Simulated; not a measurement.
# Electron bands of TiPbO₃

TiPbO₃ (space group P4mm, No. 99); a = 3.899 Å and c = 4.150 Å. The bands below were taken from an LDA calculation by the program (a plane-wave cutoff of 420 eV and 6 × 6 × 6 k-points). Dots are the computed points. Zero is the top of the valence band.

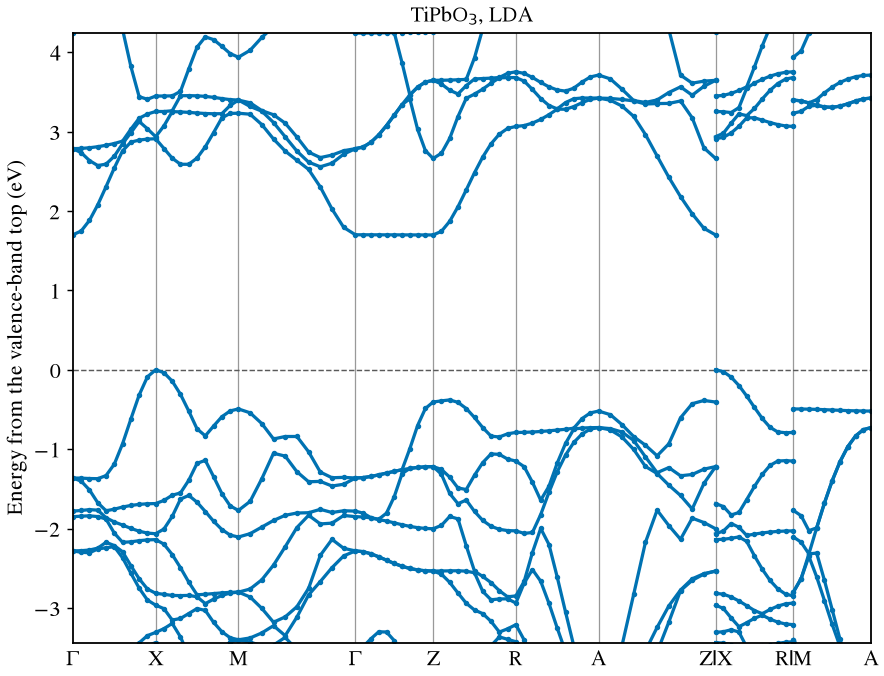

On the lines shown, the highest filled state is at X, the lowest empty one at Z. That makes an indirect gap of 1.70 eV. Vertical transitions start at 2.11 eV, at Z. LDA as a rule gives too small a gap, so the measured one is probably larger. The run leaves out spin–orbit coupling, which for Pb splits and shifts bands noticeably.

| point | highest filled (eV) | lowest empty (eV) | difference (eV) |
| --- | --- | --- | --- |
| Γ | −1.36 | 1.70 | 3.07 |
| X | 0.00 | 2.91 | 2.91 |
| M | −0.49 | 3.23 | 3.73 |
| Z | −0.41 | 1.70 | 2.11 |
| R | −0.79 | 3.07 | 3.86 |
| A | −0.52 | 3.42 | 3.94 |

Cost of the run (SCF and bands, LDA, TiPbO3, 5 atoms, k-mesh 6×6×6, cutoff 420 eV): 4.1 s of wall time on 1 × NVIDIA H100 80GB HBM3 (shared by up to 6 runs) with 3 threads of AMD EPYC 7R13 (Zen 3), shared host.
